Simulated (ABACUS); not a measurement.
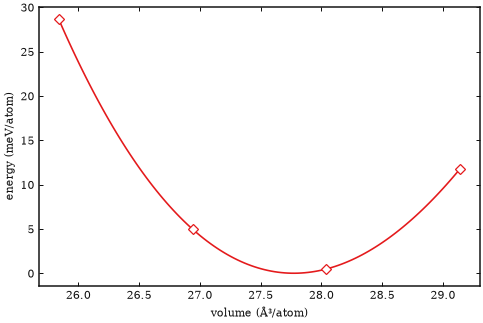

The plot gives the computed energy against volume for InAs, space group F-43m (No. 216).

Starting cell:
```yaml
crystal:
  lattice:
    - [0.00000, 3.01800, 3.01800]
    - [3.01800, 0.00000, 3.01800]
    - [3.01800, 3.01800, 0.00000]
  atoms:
    - { symbol: In, position: [0.00000, 0.00000, 0.00000] }
    - { symbol: As, position: [0.75000, 0.75000, 0.75000] }
```

Method: DFT in plane waves or numerical atomic orbitals with pseudopotentials, no spin polarisation; energies at scaled volumes of the given cell, shape and fractions fixed, counted from the fit's minimum, third-order Birch-Murnaghan fit (ABACUS 3.10.1). Level: LDA.

```
         setting                                 value
          k mesh                                 7×7×7
     occupations                           Fermi–Dirac
  smearing width                               0.05 eV
      potentials  PseudoDojo NC SR 0.4.1 LDA stringent
     wave cutoff                               1361 eV
  density cutoff                               5442 eV
program settings                             basis DZP
```

From this curve and the settings, what does the calculation give for the pressure at the same points?

The pressure falls from 5.03 GPa at volume 25.84 Å³/atom to −2.53 GPa at 29.14 Å³/atom, and changes sign near 27.8 Å³/atom.

```tsv
volume (Å³/atom)	pressure (GPa)
25.84	5.03
26.94	1.92
28.04	-0.56
29.14	-2.53
```

Keep in mind: home made orbitals.

Cost: 4 of the runs behind this (LDA equation of state; inputs of 2 atoms) took 4 to 4.5 s of wall time each, on 4 MPI ranks of Intel Xeon 6975P-C (Granite Rapids). The hosts were shared with other jobs, which can slow a run.
